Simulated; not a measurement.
# Re: candidate structures, part 4 of 4

2 trial structures of Re are relaxed, then compared.

DFT PBEsol, scalar-relativistic, plane waves, PAW. The steps go on from the part before.

### Step 8. Relaxing cell and atoms (candidate B)

File input.yaml:

```yaml
crystal:
  lattice:
    - [0.0, 1.9389029425, 1.9389029425]
    - [1.9389029425, 0.0, 1.9389029425]
    - [1.9389029425, 1.9389029425, 0.0]
  atoms:
    - { symbol: Re, position: [0.0, 0.0, 0.0] }
basis:
  ecutwfc: 420
kpoints:
  mp_grid: { grid: [24, 24, 24] }
hamiltonian:
  xc: pbesol
scf:
  occupations: { method: gaussian, width: 0.1 }
output:
  forces: true
  stress: true
  eigenvalues: true
relax:
  adjacent_minimum: "off"
  f_tol: 0.01
  max_steps: 80
  cell: { stress_tol: 0.05 }
```

The program printed:

```text
Warning: RAYON_NUM_THREADS=1 ignored (pool sized by the plan → 1); use --threads N
Engine: dft, x86_64-unknown-linux-gnu
Pseudopotentials: kind: paw
Pseudopotential: Re, paw, valence charge 15, recommended cutoff 420 eV (normal), Re.paw
Functional definition: PBEsol
  exchange = pbesol_x
  correlation = pbesol_c
Crystal: 1 atoms, lattice volume = 14.578 Å³
Basis set: ecut = 420 eV, 283 PW (Γ), exchange–correlation on 40×40×40 points (8 copies of the dense FFT grid, shifted against one another)
Bands: 12, of which v1, the nominal top of the filled ones, is band 8 counted from 1 (7 counted from 0)
Symmetry: 48 space group operations
Space group: Fm-3m (ITA 225), of the structure as read, at distance tolerance 2.4e-5 Å
k-points: 413 of 13824
Non-local potential: Re, projectors of the file, l = 0: 3, l = 1: 2, l = 2: 2, l = 3: 1
PAW form: soft (Blöchl's): semilocal exchange-correlation on the pseudo side does not see the compensation charge
PAW frozen core: Re, regenerated for the run's functional, and the local potential with it (the file was generated under x = pbe(κ = 0.804, μ = 0.2195149727645171), c = pbe(β = 0.06672455060314922))
PAW one-centre angular grid: Re, 590 points (default); XC on 64 Gauss nodes
Initial density: superposition of atomic densities (neutral atoms: chi_scale 0, normalization atom), corrected by the library's trained network
Initial wavefunctions: pseudopotential atomic-orbital guess
Functional: x = pbesol(κ = 0.804, μ = 0.12345679012345678), c = pbesol(β = 0.046)
SCF iter   1: F=—  HF=-10737.181963 eV  |F-HF|=—  |Δ(HF+E_count)|=         —  Δρ=6.11e-3  dr2=1.14e-3  ethr=1.77e-3  ⟨swp⟩=5.0  Hψ=26146  notcnv=0
preconditioner: auto → none  [metal: Δε(μ)=0.006 eV  Ē_g=11.520 eV  σ=0.100 eV  W_gap=0.03  n_scr=0 (ndim 8)  ℏωp=25.7 eV  f_vac=0.000  D(μ)=0.99/eV (n_scr^D=14)]
SCF iter   2: F=—  HF=-10737.182347 eV  |F-HF|=—  |Δ(HF+E_count)|=   3.83e-4  Δρ=3.08e-3  dr2=2.84e-4  ethr=7.60e-6  ⟨swp⟩=1.5  Hψ=8951  notcnv=0
SCF iter   3: F=—  HF=-10737.182485 eV  |F-HF|=—  |Δ(HF+E_count)|=   1.39e-4  Δρ=2.34e-4  dr2=3.79e-6  ethr=1.89e-6  ⟨swp⟩=1.3  Hψ=5414  notcnv=0
SCF iter   4: F=—  HF=-10737.182481 eV  |F-HF|=—  |Δ(HF+E_count)|=   3.72e-6  Δρ=9.13e-5  dr2=4.41e-7  ethr=2.53e-8  ⟨swp⟩=2.4  Hψ=7848  notcnv=0
iter 5 did not close the SCF: its close was put off for the readings that it lacked (scf_convergence_deferred on its scf_iter line)
SCF iter   5: F=-10737.182481 eV  HF=-10737.182481 eV  |F-HF|=3.65e-8  |Δ(HF+E_count)|=   1.22e-7  Δρ=2.77e-5  dr2=5.23e-8  ethr=2.94e-9  ⟨swp⟩=2.0  Hψ=6536  notcnv=0
SCF iter   6: F=-10737.182481 eV  HF=-10737.182481 eV  |F-HF|=1.64e-11  |Δ(HF+E_count)|=   2.15e-8  Δρ=1.40e-6  dr2=5.47e-11  ethr=3.49e-10  ⟨swp⟩=2.7  Hψ=18918  notcnv=0
SCF 1 converged in 6 iterations: F = -10737.182481 eV  dr2 = 5.47e-11
relax step   1: F+E_penalty+E_count = -10737.18248131 eV  Δ(F+E_penalty+E_count) = +0.000e0 eV  max|allowed force component| = 0.000e0 eV/Å  Δτ_max = 0.0000 Å  P = +0.747 GPa  Ω = 14.578 Å³  (6 SCF iters, dr2 threshold 1.00e-7 eV, accepted)
Crystal: 1 atoms, lattice volume = 14.670 Å³
Initial density: handed on by an earlier stage of this run
Initial wavefunctions: those handed on with the density
iter 1 solved again at ethr=1.91e-8 eV; its pass at ethr=3.10e-3 eV (dr2=2.87e-6 eV) is discarded
SCF iter   1: F=—  HF=-10737.182115 eV  |F-HF|=—  |Δ(HF+E_count)|=         —  Δρ=2.10e-4  dr2=2.27e-6  ethr=1.91e-8  ⟨swp⟩=3.1  Hψ=34579  notcnv=0
preconditioner: auto → none  [metal: Δε(μ)=0.011 eV  Ē_g=11.455 eV  σ=0.100 eV  W_gap=0.06  n_scr=0 (ndim 8)  ℏωp=25.6 eV  f_vac=0.000  D(μ)=1.00/eV (n_scr^D=14)]
SCF iter   2: F=—  HF=-10737.182115 eV  |F-HF|=—  |Δ(HF+E_count)|=   7.49e-7  Δρ=1.02e-4  dr2=4.92e-7  ethr=1.51e-8  ⟨swp⟩=1.0  Hψ=4956  notcnv=0
SCF iter   3: F=-10737.182116 eV  HF=-10737.182116 eV  |F-HF|=9.95e-10  |Δ(HF+E_count)|=   6.30e-7  Δρ=4.77e-6  dr2=2.22e-9  ethr=6.67e-10  ⟨swp⟩=3.0  Hψ=17530  notcnv=0
SCF 2 converged in 3 iterations: F = -10737.182116 eV  dr2 = 2.22e-9
relax step   2: F+E_penalty+E_count = -10737.18211595 eV  Δ(F+E_penalty+E_count) = +3.654e-4 eV  max|allowed force component| = 0.000e0 eV/Å  Δτ_max = 0.0000 Å  P = -1.690 GPa  Ω = 14.670 Å³  energy of the carried Pulay correction = -8.954e-5 eV  (3 SCF iters, dr2 threshold 1.00e-7 eV, rejected (line search))
Crystal: 1 atoms, lattice volume = 14.606 Å³
iter 1 solved again at ethr=8.55e-9 eV; its pass at ethr=3.10e-3 eV (dr2=1.28e-6 eV) is discarded
SCF iter   1: F=—  HF=-10737.182519 eV  |F-HF|=—  |Δ(HF+E_count)|=         —  Δρ=1.43e-4  dr2=1.06e-6  ethr=8.55e-9  ⟨swp⟩=3.2  Hψ=34451  notcnv=0
preconditioner: auto → none  [metal: Δε(μ)=0.001 eV  Ē_g=11.503 eV  σ=0.100 eV  W_gap=0.01  n_scr=0 (ndim 8)  ℏωp=25.7 eV  f_vac=0.000  D(μ)=0.99/eV (n_scr^D=14)]
SCF iter   2: F=—  HF=-10737.182519 eV  |F-HF|=—  |Δ(HF+E_count)|=   2.15e-7  Δρ=7.00e-5  dr2=2.32e-7  ethr=7.05e-9  ⟨swp⟩=1.0  Hψ=4956  notcnv=0
SCF iter   3: F=—  HF=-10737.182519 eV  |F-HF|=—  |Δ(HF+E_count)|=   2.89e-7  Δρ=1.88e-6  dr2=1.87e-10  ethr=1.55e-9  ⟨swp⟩=1.0  Hψ=4958  notcnv=0
SCF iter   4: F=—  HF=-10737.182519 eV  |F-HF|=—  |Δ(HF+E_count)|=  4.91e-11  Δρ=6.45e-7  dr2=4.33e-11  ethr=1.00e-12  ⟨swp⟩=6.1  Hψ=20207  notcnv=0
SCF iter   5: F=-10737.182519 eV  HF=-10737.182519 eV  |F-HF|=5.46e-12  |Δ(HF+E_count)|=  1.27e-11  Δρ=1.99e-7  dr2=1.53e-12  ethr=1.00e-12  ⟨swp⟩=3.4  Hψ=19971  notcnv=0
SCF 3 converged in 5 iterations: F = -10737.182519 eV  dr2 = 1.53e-12
relax step   3: F+E_penalty+E_count = -10737.18251897 eV  Δ(F+E_penalty+E_count) = -3.766e-5 eV  max|allowed force component| = 0.000e0 eV/Å  Δτ_max = 0.0000 Å  P = -0.005 GPa  Ω = 14.606 Å³  energy of the carried Pulay correction = -2.738e-5 eV  (5 SCF iters, accepted)
Initial wavefunctions: pseudopotential atomic-orbital guess (no wavefunctions were taken with the density)
iter 1 solved again at ethr=4.25e-8 eV; its pass at ethr=3.10e-3 eV (dr2=6.37e-6 eV) is discarded
SCF iter   1: F=—  HF=-10737.182546 eV  |F-HF|=—  |Δ(HF+E_count)|=         —  Δρ=3.83e-5  dr2=5.09e-9  ethr=4.25e-8  ⟨swp⟩=3.0  Hψ=38910  notcnv=0
SCF iter   2: F=—  HF=-10737.182544 eV  |F-HF|=—  |Δ(HF+E_count)|=   1.79e-6  Δρ=1.91e-5  dr2=1.24e-9  ethr=3.39e-11  ⟨swp⟩=2.1  Hψ=7464  notcnv=0
SCF iter   3: F=—  HF=-10737.182544 eV  |F-HF|=—  |Δ(HF+E_count)|=   4.70e-9  Δρ=5.02e-7  dr2=1.75e-11  ethr=8.25e-12  ⟨swp⟩=1.0  Hψ=4956  notcnv=0
SCF iter   4: F=-10737.182544 eV  HF=-10737.182544 eV  |F-HF|=5.46e-12  |Δ(HF+E_count)|=  1.27e-11  Δρ=1.20e-7  dr2=3.35e-13  ethr=1.00e-12  ⟨swp⟩=5.1  Hψ=17908  notcnv=0
SCF 4 converged in 4 iterations: F = -10737.182544 eV  dr2 = 3.35e-13
relax step   4: F+E_penalty+E_count = -10737.18254413 eV  Δ(F+E_penalty+E_count) = -2.516e-5 eV  max|allowed force component| = 0.000e0 eV/Å  Δτ_max = 0.0000 Å  P = -0.005 GPa  Ω = 14.606 Å³  stress off target by 5.11e-3 GPa  SCF on the basis re-selected at this cell (its energy is not comparable with the rows above)  (4 SCF iters)
basis re-selected at this cell: Δ(F+E_penalty+E_count) = -2.516e-5 eV, ΔP = +0.000 GPa vs the last step (what re-selecting the basis moved, of the pressure what is left beyond the Pulay correction that the steps carried, after the strain that the cell walked since its last selection, with what the two solves' SCF thresholds leave and, on support functions, any second-order correction that the steps lacked; it is no measure of the basis error at this ecutwfc). This SCF's stress stands 5.11e-3 GPa from its target on what of the cell is left free (relax.cell.stress_tol is 5.00e-2 GPa) and its largest allowed force component is 0.00e0 eV/Å (relax.f_tol is 1.00e-2 eV/Å): within both
SCF converged after 4 iterations
Free energy (F): -10737.182544 eV
Harris-Foulkes:  -10737.182544 eV  (|F-HF|=5.46e-12)
Internal energy: -10737.177569 eV  (E = F + TS)
E sigma→0 (E₀):  -10737.180057 eV
Entropy (-TS):   -0.004975 eV (-4.975 meV/atom)
Fermi energy:    24.284220 eV
--- Per-component energies (eV) ---
  E_band       = -70.954976
  E_kinetic    = 541.985546
  E_local      = -753.425252  (includes V_loc(G=0)·N_el)
  E_nonlocal   = 50.734412
  E_hartree    = 269.885663
  E_xc         = -401.557002
  E_vxc        = -304.435062  (∫ρ·V_xc dr)
  E_paw        = -8530.932238  (= ΣΔE_a)
  E_vpaw       = -145.585863  (= ΣTr[D̂ρ^β])
  E_aug_tail   = -0.000076  (compensation charges beyond the density's cutoff)
  E_ewald      = -1914.101883
  E_core_change = 0.233262  (= ΣΔE_core)
  E_smearing   = -0.004975  (= −TS)
  E_closure    = 0.000000  (closes the sum)
  Σ components = -10737.182544   (vs F -10737.182544, Δ=0.00e0)
--- Forces (eV/Å), atoms counted from 1 ---
  atom   1  Re    -0.00000000    -0.00000000     0.00000000
  max |Σ_I F_I| component: 4.93e-32 eV/Å
--- Stress (GPa, compression-positive) ---
       -0.005111      -0.000000      -0.000000
       -0.000000      -0.005111      -0.000000
       -0.000000      -0.000000      -0.005111
  P = ⅓ Tr σ = -0.0051 GPa (-0.051 kbar)
--- Band table (eV; the first three rows and the last of 413) ---
  k-point 0: bands = ["-55.7343", "-16.9927", "-16.9927", "-16.9927", "14.0919", "22.3533", "22.3533", "22.3533", "25.5885", "25.5885", "37.3114", "42.8926"]
  k-point 1: bands = ["-55.7322", "-17.0156", "-16.9956", "-16.9956", "14.1752", "22.2946", "22.3923", "22.3923", "25.5546", "25.5546", "37.4729", "42.5076"]
  k-point 2: bands = ["-55.7262", "-17.0826", "-17.0042", "-17.0042", "14.4196", "22.1333", "22.5013", "22.5013", "25.4671", "25.4671", "37.9332", "41.6531"]
  k-point 412: bands = ["-55.5722", "-17.8188", "-17.8188", "-17.4671", "19.2320", "21.0375", "21.0375", "24.4590", "28.9708", "34.4718", "35.0455", "35.0455"]
--- Relaxed structure (3 steps of the walk, 2 accepted, 1 SCFs on fresh bases) ---
  F+E_penalty+E_count = -10737.18254413 eV   max|allowed force component| = 0.000e0 eV/Å   (the final SCF, on the basis selected at the relaxed cell)
  cell:  # Å, volume = 14.6062 Å³
    - [-1.5286116098686772e-34, 1.940151086950165, 1.940151086950165]
    - [1.940151086950165, -1.7833802115134566e-34, 1.940151086950165]
    - [1.940151086950165, 1.940151086950165, -7.643058049343386e-35]
  atoms:
    - { symbol: Re, position: [0.0, 0.0, 0.0] }
```

It took 42 s on 1 thread of an x86-64 CPU, shared host; peak memory 0.43 GiB.

Step by step:

```
step  energy from step 1 (eV/cell)  largest force component (eV/Å)  pressure (GPa)  volume (Å³)
   1                        0.0000                          0.0000            0.75        14.58
   2                        0.0004                          0.0000           -1.69        14.67
   3                        0.0000                          0.0000           -0.01        14.61
   4                       -0.0001                          0.0000           -0.01        14.61
```

Step 1 is the start. Step 4 repeats the geometry before it on a plane-wave basis chosen anew for that cell, so its energy need not be comparable with the rows above. The walk judges its steps with a correction for the finite basis (Pulay term) that this column leaves out, so accepted steps can climb here and lower ones be refused.

Lengths and angles in the start's conventional setting:

|  | before | after | change |
| --- | --- | --- | --- |
| a (Å) | 3.878 | 3.880 | +0.1 % |
| b (Å) | 3.878 | 3.880 | +0.1 % |
| c (Å) | 3.878 | 3.880 | +0.1 % |
| volume (Å³/atom) | 14.58 | 14.61 | +0.2 % |
| shortest distance (Å) | 2.742 | 2.744 | +0.1 % |
| space group (0.01 Å) | Fm-3m | Fm-3m | same |

Forces and stress were held to the start's 48 operations: a distortion of lower symmetry was not tested.

### Step 9. What came out

This closing draws on all 4 parts.

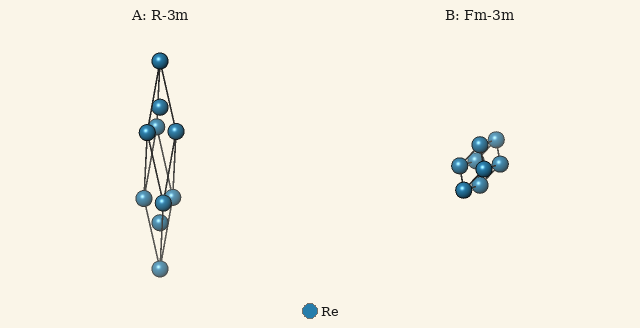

The relaxed structures, one cell each, at one scale.

```
candidate                                                             start  space group at the end  atoms  volume (Å³/atom)  energy above the lowest (meV/atom)  gap on the mesh (eV)
        A   structure listed in a database for this formula (R-3m, No. 166)                    R-3m      3             14.56                                 0.0                  0.00
        B  structure listed in a database for this formula (Fm-3m, No. 225)                   Fm-3m      1             14.61                                56.3                  0.00
```

In words: The lowest is A, in R-3m; B follows 56 meV/atom higher. The ranking holds among these candidates alone. The runs treat Re without spin-orbit coupling.
